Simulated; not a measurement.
# Atoms in In₂Ag₃P₃O₁₂

In₂Ag₃P₃O₁₂ (space group C2/c, No. 15), with a = 12.589 Å, b = 12.884 Å, c = 6.634 Å and β = 114.0°. This is the relaxed structure, by PBEsol.

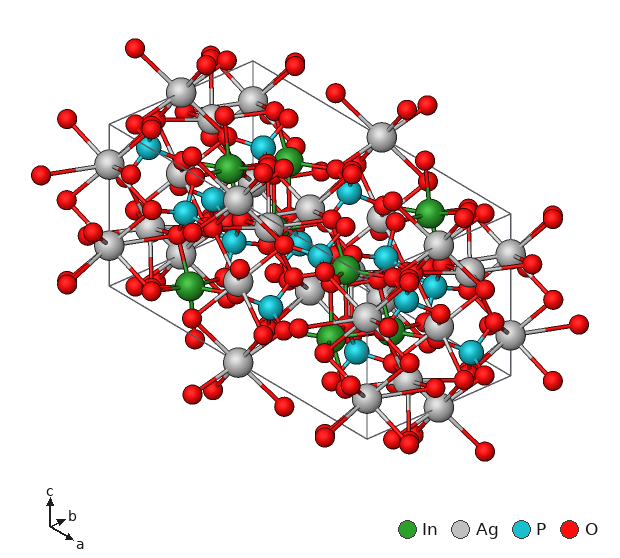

Thin lines mark the conventional cell. Atoms beyond the cell are drawn where they complete the neighbours of those inside.

Each In has six O neighbours, 2.10–2.26 Å away. Of the 12 Ag atoms in the cell, 4 have eight O neighbours, four at 2.51–2.53 Å and four at 2.90–2.91 Å. The other 8 have six O neighbours, 2.37–2.61 Å away. Around each P lie four O, at the corners of a tetrahedron, 1.52–1.58 Å away. No two PO₄ tetrahedra have an atom in common. Taken together, the bonds run through the whole crystal in three dimensions.

With 4 formula units in a cell of 983.1 Å³ the density is 5.66 g/cm³. The structure is taken as given: this run doesn't tell whether it is the form that the compound takes at room conditions.

Measured cost: 7.5 min on 4 threads of Intel Xeon Platinum 8488C (Sapphire Rapids), shared host (cell relaxation, PBEsol, In2Ag3P3O12, 40 atoms, k-mesh 3×3×5, cutoff 420 eV).
